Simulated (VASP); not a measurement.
# WSe₂: zone-centre modes as displacements

WSe₂ in the hexagonal space group P6₃/mmc, a = 3.228 Å and c = 12.413 Å. The arrows show how the atoms move in two of the vibrations at the zone centre; half a period later all arrows turn round. Modes computed with PBEsol+D3(BJ) in VASP, at the computed lattice constants.

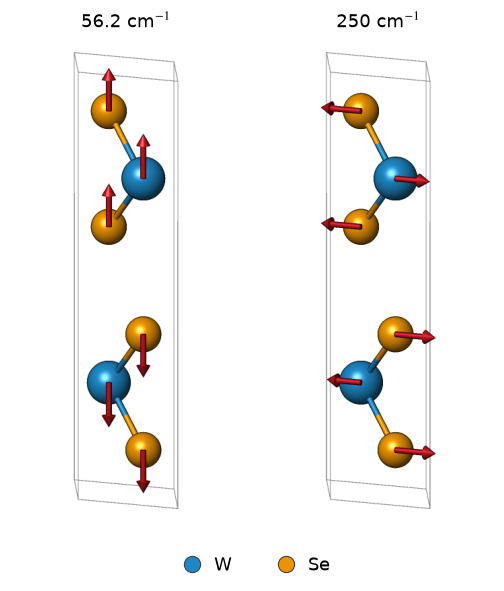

The mode at 56.2 cm⁻¹: W has 56 % of the kinetic energy. The mode at 250 cm⁻¹ is twofold, so the motion can also point elsewhere; in it Se has 54 % of the kinetic energy.

Run time: 2.5 min on 8 MPI ranks of Intel Xeon Platinum 8488C (Sapphire Rapids), shared host (VASP, finite displacements, PBEsol+D3(BJ), WSe2, 6 atoms, k-mesh 9×9×2, cutoff 450 eV).
